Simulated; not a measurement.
**Geometry relaxation of K$_{3}$IrN$_{6}$O$_{12}$ (part 1 of 3)**

- system: K$_{3}$IrN$_{6}$O$_{12}$ (Fm-3m, 22 atoms in the cell)
- method: DFT, PBE, plane-wave PAW, default files, scalar-relativistic, no spin polarisation

The structure derives from an entry of the Crystallography Open Database. It belongs to a series of runs on one base structure; here: ions relaxed at fixed cell.

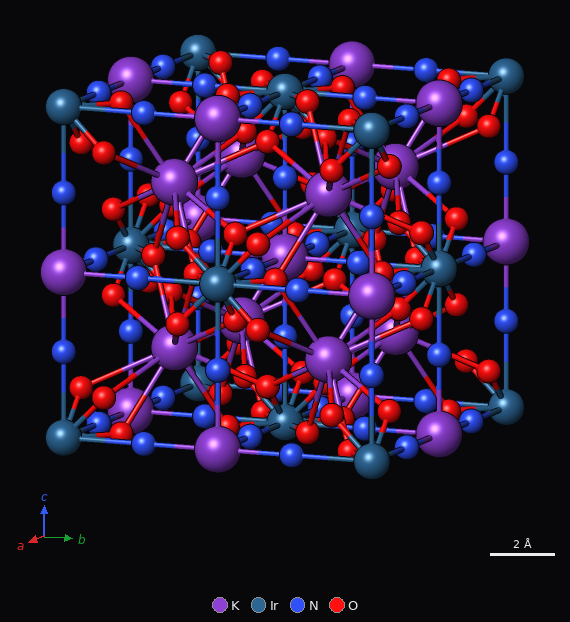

**Figure 1.** The structure as given in the input (ball-and-stick view of the cell 4 times as large as that of the calculation, set on its symmetry axes, seen slightly off an axis).

Summary

```json
{"quantity": "outcome", "value": "converged"}
{"quantity": "space group (tolerance 0.01 Å)", "value": "Fm-3m (225)"}
{"quantity": "electrons treated", "value": "146"}
{"quantity": "free energy", "value": "−25614.9662 eV"}
{"quantity": "Fermi energy", "value": "4.907 eV"}
{"quantity": "pressure", "value": "−0.61 GPa"}
{"quantity": "final volume", "value": "295.23 Å³"}
{"quantity": "field gradient V_zz (10²¹ V/m²)", "value": "K 0.0000, K 0.0000, K 0.0000, Ir 0.0000, N −11.60, N −11.60, N −11.60, N −11.60 (the first 8 of 22 sites)"}
{"quantity": "largest force (length of the vector) at the end", "value": "0.001 eV/Å"}
{"quantity": "final cell", "value": "a = 7.474 Å, b = 7.474 Å, c = 7.474 Å, α = 60.00°, β = 60.00°, γ = 60.00°"}
{"quantity": "hardware", "value": "2 threads of Arm Neoverse V1, 112 GiB of memory available, shared host"}
{"quantity": "wall time", "value": "4.4 min (CPU time 8.5 min)"}
{"quantity": "peak memory", "value": "0.9 GiB"}
```

Remarks

The source structure is a doubtful database entry. Warnings of the run: the field gradients leave out spin–orbit coupling; the SCF threshold is looser than advised for the printed stress. Spin–orbit coupling is left out, which matters for Ir.

Input
```yaml
crystal:
  lattice:
    - [0.0, 5.285, 5.285]
    - [5.285, 0.0, 5.285]
    - [5.285, 5.285, 0.0]
  atoms:
    - { symbol: K, position: [0.5, 0.5, 0.5] }
    - { symbol: K, position: [0.25, 0.25, 0.25] }
    - { symbol: K, position: [0.75, 0.75, 0.75] }
    - { symbol: Ir, position: [0.0, 0.0, 0.0] }
    - { symbol: "N", position: [0.74, 0.26, 0.26] }
    - { symbol: "N", position: [0.26, 0.74, 0.26] }
    - { symbol: "N", position: [0.26, 0.74, 0.74] }
    - { symbol: "N", position: [0.74, 0.26, 0.74] }
    - { symbol: "N", position: [0.26, 0.26, 0.74] }
    - { symbol: "N", position: [0.74, 0.74, 0.26] }
    - { symbol: O, position: [0.0, 0.0, 0.26] }
    - { symbol: O, position: [0.26, 0.74, 0.0] }
    - { symbol: O, position: [0.0, 0.0, 0.74] }
    - { symbol: O, position: [0.74, 0.26, 0.0] }
    - { symbol: O, position: [0.26, 0.0, 0.0] }
    - { symbol: O, position: [0.0, 0.26, 0.74] }
    - { symbol: O, position: [0.74, 0.0, 0.0] }
    - { symbol: O, position: [0.0, 0.74, 0.26] }
    - { symbol: O, position: [0.26, 0.0, 0.74] }
    - { symbol: O, position: [0.0, 0.26, 0.0] }
    - { symbol: O, position: [0.74, 0.0, 0.26] }
    - { symbol: O, position: [0.0, 0.74, 0.0] }
kpoints:
  mp_grid: { grid: [6, 6, 6] }
scf:
  occupations: { method: fermi_dirac, width: 0.05 }
hamiltonian:
  xc: pbe
  pseudopotentials: { kind: paw }
output:
  forces: true
  stress: true
  populations: true
  efg:
    quadrupole_moments_barn: { K: 0.0603, Ir: 0.751, "N": 0.02044, O: -0.02558 }
    contact_densities: true
relax:
  f_tol: 0.02
  max_steps: 60
```

Command:
```bash
dft run input.yaml --threads 2 --pin off --max-ram 5120MiB --backend cpu --events-out ev --progress --plain --runs-dir out
```

The program's output
```
Warning: output.stress: scf.convergence.dr2_threshold = 1e-7 eV (the SCF's general default) is looser than the 2.2e-9 eV advised for a printed stress (1e-10 eV for each atom of the cell: 22). What an SCF threshold leaves in a stress goes as its square root, and in the free energy as the threshold itself, and one threshold admits the most on a small cell: of the crystals measured, under no hybrid functional and no lock of the moments, on runs that ended without the residual-converged pass, on stresses that held no estimate of that error, the worst erred by over 100 MPa in a component at 1e-7 eV an atom and by under 5 at 1e-10. Every solve of this run answers to scf.convergence.dr2_threshold, and the tensor of one is reported: a single SCF on the reported geometry and on this run's grids (its basis.xc_grid and basis.ecutrho_ratio typed), with scf.convergence.dr2_threshold at 2.2e-9 eV or tighter, prints it and tightens no other solve. Else set scf.convergence.dr2_threshold to 2.2e-9 eV or tighter. The threshold is an SCF's pass mark: one that does not reach it within its budget of iterations ends unconverged, or closes short of it on a stop that the run arms, and scf.convergence.dr2_threshold's page says what that costs each kind of run
Ir: output.efg is read without spin–orbit coupling, which moves field gradients at and beside such atoms by some per cent and up to a factor of two; PAW files take it under magnetization.noncollinear and magnetization.spin_orbit
Engine: dft, aarch64-unknown-linux-gnu
Pseudopotentials: kind: paw
Pseudopotential: K, paw, valence charge 9, recommended cutoff 420 eV (normal), K.paw
Pseudopotential: Ir, paw, valence charge 17, recommended cutoff 420 eV (normal), Ir.paw
Pseudopotential: N, paw, valence charge 5, recommended cutoff 420 eV (normal), N.paw
Pseudopotential: O, paw, valence charge 6, recommended cutoff 420 eV (normal), O.paw
Functional definition: PBE
  parameter kappa = 0.804
  parameter beta = 0.06672455060314922
  exchange = pbe_x(kappa = kappa, mu = beta*pi^2/3)
  correlation = pbe_c(beta = beta)
Crystal: 22 atoms, lattice volume = 295.233 Å³
Basis set: ecut = 420 eV, 5769 PW (Γ), exchange–correlation on 100×100×100 points (8 copies of the dense FFT grid, shifted against one another)
Bands: 95, of which v1, the nominal top of the filled ones, is band 73 counted from 1 (72 counted from 0)
Symmetry: 48 space group operations
Space group: Fm-3m (ITA 225), of the structure as read, at distance tolerance 6.7e-5 Å
k-points: 16 of 216
Non-local potential: K, projectors of the file, l = 0: 3, l = 1: 2, l = 2: 2
Non-local potential: Ir, projectors of the file, l = 0: 3, l = 1: 2, l = 2: 2, l = 3: 1
Non-local potential: N, projectors of the file, l = 0: 2, l = 1: 2, l = 2: 1
Non-local potential: O, projectors of the file, l = 0: 2, l = 1: 2, l = 2: 1
PAW form: soft (Blöchl's): semilocal exchange-correlation on the pseudo side does not see the compensation charge
PAW one-centre angular grid: K, 110 points (default); XC on 64 Gauss nodes
PAW one-centre angular grid: Ir, 590 points (default); XC on 64 Gauss nodes
PAW one-centre angular grid: N, 110 points (default); XC on 64 Gauss nodes
PAW one-centre angular grid: O, 110 points (default); XC on 64 Gauss nodes
Initial density: superposition of atomic densities (neutral atoms: chi_scale 0, normalization atom), corrected by the library's trained network
Initial wavefunctions: pseudopotential atomic-orbital guess
Functional: x = pbe(κ = 0.804, μ = 0.2195149727645171), c = pbe(β = 0.06672455060314922)
SCF iter   1: F=—  HF=-25586.014903 eV  |F-HF|=—  |Δ(HF+E_count)|=         —  Δρ=4.63e-2  dr2=9.62e0  ethr=1.77e-3  ⟨swp⟩=5.0  Hψ=5758  notcnv=0  defer=71
preconditioner: auto → LDOS  [insulator: Δε(μ)=0.208 eV  Ē_g=11.009 eV  σ=0.050 eV  W_gap=0.78  n_scr=64 (ndim 8)  ℏωp=24.8 eV  f_vac=0.210  D(μ)=6.38/eV (n_scr^D=50)  ε∞_Penn≈6.1  β→1.0]
SCF iter   2: F=—  HF=-25591.970611 eV  |F-HF|=—  |Δ(HF+E_count)|=    5.96e0  Δρ=1.85e-1  dr2=1.85e2  ethr=1.77e-3  ⟨swp⟩=3.0  Hψ=2863  notcnv=0  defer=152  recentre
SCF iter   3: F=—  HF=-25585.484891 eV  |F-HF|=—  |Δ(HF+E_count)|=    6.49e0  Δρ=2.79e-2  dr2=3.46e0  ethr=1.77e-3  ⟨swp⟩=2.1  Hψ=2881  notcnv=0  defer=44
SCF iter   4: F=—  HF=-25585.226110 eV  |F-HF|=—  |Δ(HF+E_count)|=   2.59e-1  Δρ=1.41e-2  dr2=2.29e-1  ethr=1.77e-3  ⟨swp⟩=2.0  Hψ=1885  notcnv=0  defer=87
SCF iter   5: F=—  HF=-25585.199552 eV  |F-HF|=—  |Δ(HF+E_count)|=   2.66e-2  Δρ=6.46e-3  dr2=1.06e-1  ethr=1.57e-4  ⟨swp⟩=2.5  Hψ=2582  notcnv=0  defer=85
SCF iter   6: F=—  HF=-25585.194186 eV  |F-HF|=—  |Δ(HF+E_count)|=   5.37e-3  Δρ=2.98e-3  dr2=3.38e-2  ethr=7.28e-5  ⟨swp⟩=1.0  Hψ=1435  notcnv=0  defer=85
SCF iter   7: F=—  HF=-25585.192946 eV  |F-HF|=—  |Δ(HF+E_count)|=   1.24e-3  Δρ=9.64e-4  dr2=5.61e-3  ethr=2.31e-5  ⟨swp⟩=1.0  Hψ=1435  notcnv=0  defer=85
SCF iter   8: F=—  HF=-25585.192497 eV  |F-HF|=—  |Δ(HF+E_count)|=   4.48e-4  Δρ=4.37e-4  dr2=9.85e-4  ethr=3.84e-6  ⟨swp⟩=1.0  Hψ=1447  notcnv=0  defer=85
SCF iter   9: F=—  HF=-25585.192409 eV  |F-HF|=—  |Δ(HF+E_count)|=   8.83e-5  Δρ=1.17e-4  dr2=6.89e-5  ethr=6.74e-7  ⟨swp⟩=1.0  Hψ=1435  notcnv=0  defer=85
SCF iter  10: F=-25585.192403 eV  HF=-25585.192403 eV  |F-HF|=4.57e-8  |Δ(HF+E_count)|=   5.90e-6  Δρ=5.53e-6  dr2=7.25e-8  ethr=6.85e-9  ⟨swp⟩=3.0  Hψ=4740  notcnv=0
SCF 1 converged in 10 iterations: F = -25585.192403 eV  dr2 = 7.25e-8
  greatest PAW one-centre occupation: 1.000 electrons in one spin orbital (limit 2), on the Ir atom at site 3 (counted from 0), in its partial waves of l = 0
relax step   1: F+E_penalty+E_count = -25585.19240304 eV  Δ(F+E_penalty+E_count) = +0.000e0 eV  max|allowed force component| = 4.505e0 eV/Å  Δτ_max = 0.0000 Å  (10 SCF iters, dr2 threshold 1.00e-5 eV, accepted)
Initial density: handed on by an earlier stage of this run
Initial wavefunctions: those handed on with the density
SCF iter   1: F=—  HF=-25593.682774 eV  |F-HF|=—  |Δ(HF+E_count)|=         —  Δρ=8.86e-2  dr2=5.29e1  ethr=3.10e-3  ⟨swp⟩=3.8  Hψ=3907  notcnv=0  defer=101
preconditioner: auto → LDOS  [metal: Δε(μ)=0.004 eV  Ē_g=10.853 eV  σ=0.050 eV  W_gap=0.02  n_scr=64 (ndim 8)  ℏωp=25.0 eV  f_vac=0.172  D(μ)=54.13/eV (n_scr^D=940)  β→1.0]
SCF iter   2: F=—  HF=-25592.027786 eV  |F-HF|=—  |Δ(HF+E_count)|=    1.65e0  Δρ=3.24e-2  dr2=3.11e0  ethr=3.10e-3  ⟨swp⟩=2.4  Hψ=2574  notcnv=0  defer=107
SCF iter   3: F=—  HF=-25591.974896 eV  |F-HF|=—  |Δ(HF+E_count)|=   5.29e-2  Δρ=1.59e-2  dr2=1.62e0  ethr=2.13e-3  ⟨swp⟩=2.6  Hψ=2508  notcnv=0  defer=107
SCF iter   4: F=—  HF=-25591.913655 eV  |F-HF|=—  |Δ(HF+E_count)|=   6.12e-2  Δρ=7.03e-3  dr2=2.46e-1  ethr=1.11e-3  ⟨swp⟩=1.0  Hψ=1760  notcnv=0  defer=107
SCF iter   5: F=—  HF=-25591.903489 eV  |F-HF|=—  |Δ(HF+E_count)|=   1.02e-2  Δρ=3.18e-3  dr2=4.82e-2  ethr=1.68e-4  ⟨swp⟩=1.0  Hψ=1406  notcnv=0  defer=114
SCF iter   6: F=—  HF=-25591.900678 eV  |F-HF|=—  |Δ(HF+E_count)|=   2.81e-3  Δρ=4.83e-4  dr2=8.51e-4  ethr=3.30e-5  ⟨swp⟩=1.0  Hψ=1406  notcnv=0  defer=114
SCF iter   7: F=—  HF=-25591.900652 eV  |F-HF|=—  |Δ(HF+E_count)|=   2.57e-5  Δρ=1.69e-4  dr2=9.25e-5  ethr=6.85e-8  ⟨swp⟩=3.0  Hψ=5694  notcnv=0
SCF iter   8: F=-25591.900643 eV  HF=-25591.900656 eV  |F-HF|=1.29e-5  |Δ(HF+E_count)|=   3.70e-6  Δρ=6.66e-5  dr2=1.64e-5  ethr=6.34e-8  ⟨swp⟩=3.0  Hψ=3963  notcnv=0
SCF 2 converged in 8 iterations: F = -25591.900643 eV  dr2 = 1.64e-5
relax step   2: F+E_penalty+E_count = -25591.90064305 eV  Δ(F+E_penalty+E_count) = -6.708e0 eV  max|allowed force component| = 1.721e0 eV/Å  Δτ_max = 0.1299 Å  (8 SCF iters, dr2 threshold 1.00e-4 eV, accepted)
[... from here on the SCF iterations and repeated set-up lines of each step are left out, up to the last step ...]
SCF 3 converged in 9 iterations: F = -25594.036753 eV  dr2 = 5.85e-6
relax step   3: F+E_penalty+E_count = -25594.03675262 eV  Δ(F+E_penalty+E_count) = -2.136e0 eV  max|allowed force component| = 4.423e-1 eV/Å  Δτ_max = 0.1129 Å  (9 SCF iters, dr2 threshold 1.00e-4 eV, accepted)
SCF 4 converged in 9 iterations: F = -25594.473107 eV  dr2 = 5.09e-6
relax step   4: F+E_penalty+E_count = -25594.47310692 eV  Δ(F+E_penalty+E_count) = -4.364e-1 eV  max|allowed force component| = 8.188e-1 eV/Å  Δτ_max = 0.0573 Å  (9 SCF iters, dr2 threshold 1.29e-5 eV, accepted)
SCF 5 converged in 10 iterations: F = -25599.015472 eV  dr2 = 1.07e-6
relax step   5: F+E_penalty+E_count = -25599.01547241 eV  Δ(F+E_penalty+E_count) = -4.542e0 eV  max|allowed force component| = 3.097e0 eV/Å  Δτ_max = 0.1951 Å  (10 SCF iters, dr2 threshold 4.43e-5 eV, accepted)
SCF 6 converged in 7 iterations: F = -25602.736825 eV  dr2 = 2.54e-5
relax step   6: F+E_penalty+E_count = -25602.73682487 eV  Δ(F+E_penalty+E_count) = -3.721e0 eV  max|allowed force component| = 2.149e0 eV/Å  Δτ_max = 0.1959 Å  (7 SCF iters, dr2 threshold 1.00e-4 eV, accepted)
SCF 7 converged in 7 iterations: F = -25605.687301 eV  dr2 = 3.86e-5
relax step   7: F+E_penalty+E_count = -25605.68730124 eV  Δ(F+E_penalty+E_count) = -2.950e0 eV  max|allowed force component| = 8.262e-1 eV/Å  Δτ_max = 0.1908 Å  (7 SCF iters, dr2 threshold 1.00e-4 eV, accepted)
SCF 8 converged in 6 iterations: F = -25605.502507 eV  dr2 = 6.66e-6
relax step   8: F+E_penalty+E_count = -25605.50250666 eV  Δ(F+E_penalty+E_count) = +1.848e-1 eV  max|allowed force component| = 1.969e0 eV/Å  Δτ_max = 0.1108 Å  (6 SCF iters, dr2 threshold 1.00e-4 eV, rejected (line search))
SCF 9 converged in 9 iterations: F = -25605.960132 eV  dr2 = 4.17e-9
relax step   9: F+E_penalty+E_count = -25605.96013181 eV  Δ(F+E_penalty+E_count) = -2.728e-1 eV  max|allowed force component| = 1.853e-1 eV/Å  Δτ_max = 0.0540 Å  (9 SCF iters, accepted)
SCF 10 converged in 8 iterations: F = -25606.583673 eV  dr2 = 2.66e-7
relax step  10: F+E_penalty+E_count = -25606.58367294 eV  Δ(F+E_penalty+E_count) = -6.235e-1 eV  max|allowed force component| = 6.608e-1 eV/Å  Δτ_max = 0.0975 Å  (8 SCF iters, dr2 threshold 2.15e-6 eV, accepted)
SCF 11 converged in 6 iterations: F = -25609.504123 eV  dr2 = 2.29e-6
relax step  11: F+E_penalty+E_count = -25609.50412330 eV  Δ(F+E_penalty+E_count) = -2.920e0 eV  max|allowed force component| = 1.542e0 eV/Å  Δτ_max = 0.1484 Å  (6 SCF iters, dr2 threshold 2.73e-5 eV, accepted)
SCF 12 converged in 9 iterations: F = -25614.639839 eV  dr2 = 4.00e-5
relax step  12: F+E_penalty+E_count = -25614.63983948 eV  Δ(F+E_penalty+E_count) = -5.136e0 eV  max|allowed force component| = 1.133e0 eV/Å  Δτ_max = 0.1951 Å  (9 SCF iters, dr2 threshold 1.00e-4 eV, accepted)
SCF 13 converged in 7 iterations: F = -25614.530865 eV  dr2 = 8.95e-7
relax step  13: F+E_penalty+E_count = -25614.53086517 eV  Δ(F+E_penalty+E_count) = +1.090e-1 eV  max|allowed force component| = 1.598e0 eV/Å  Δτ_max = 0.0403 Å  (7 SCF iters, dr2 threshold 1.00e-4 eV, rejected (line search))
SCF 14 converged in 9 iterations: F = -25614.789373 eV  dr2 = 2.70e-8
relax step  14: F+E_penalty+E_count = -25614.78937286 eV  Δ(F+E_penalty+E_count) = -1.495e-1 eV  max|allowed force component| = 8.871e-1 eV/Å  Δτ_max = 0.0196 Å  (9 SCF iters, accepted)
SCF 15 converged in 6 iterations: F = -25614.965173 eV  dr2 = 3.18e-6
relax step  15: F+E_penalty+E_count = -25614.96517298 eV  Δ(F+E_penalty+E_count) = -1.758e-1 eV  max|allowed force component| = 7.804e-2 eV/Å  Δτ_max = 0.0532 Å  (6 SCF iters, dr2 threshold 1.00e-4 eV, accepted)
SCF iter   1: F=—  HF=-25614.967114 eV  |F-HF|=—  |Δ(HF+E_count)|=         —  Δρ=1.96e-3  dr2=1.21e-2  ethr=1.18e-4  ⟨swp⟩=2.3  Hψ=1999  notcnv=0  defer=139
preconditioner: auto → LDOS  [metal: Δε(μ)=0.017 eV  Ē_g=12.497 eV  σ=0.050 eV  W_gap=0.08  n_scr=64 (ndim 8)  ℏωp=24.8 eV  f_vac=0.133  D(μ)=16.44/eV (n_scr^D=168)  β→1.0]
SCF iter   2: F=—  HF=-25614.966967 eV  |F-HF|=—  |Δ(HF+E_count)|=   1.47e-4  Δρ=1.37e-3  dr2=7.01e-3  ethr=8.28e-6  ⟨swp⟩=2.0  Hψ=1786  notcnv=0  defer=139
SCF iter   3: F=—  HF=-25614.966440 eV  |F-HF|=—  |Δ(HF+E_count)|=   5.27e-4  Δρ=3.78e-4  dr2=7.20e-4  ethr=4.80e-6  ⟨swp⟩=2.0  Hψ=1762  notcnv=0  defer=139
SCF iter   4: F=—  HF=-25614.966349 eV  |F-HF|=—  |Δ(HF+E_count)|=   9.09e-5  Δρ=6.22e-5  dr2=3.47e-6  ethr=4.93e-7  ⟨swp⟩=2.0  Hψ=1721  notcnv=0  defer=139
SCF iter   5: F=—  HF=-25614.966216 eV  |F-HF|=—  |Δ(HF+E_count)|=   1.34e-4  Δρ=1.34e-5  dr2=2.89e-7  ethr=2.38e-9  ⟨swp⟩=2.0  Hψ=2248  notcnv=0  defer=139
SCF iter   6: F=-25614.966216 eV  HF=-25614.966216 eV  |F-HF|=8.28e-9  |Δ(HF+E_count)|=   2.63e-7  Δρ=2.20e-6  dr2=8.38e-9  ethr=6.85e-11  ⟨swp⟩=3.9  Hψ=4387  notcnv=0
SCF 16 converged in 6 iterations: F = -25614.966216 eV  dr2 = 8.38e-9
relax step  16: F+E_penalty+E_count = -25614.96621587 eV  Δ(F+E_penalty+E_count) = -1.043e-3 eV  max|allowed force component| = 5.717e-4 eV/Å  Δτ_max = 0.0044 Å  (6 SCF iters, accepted)
```
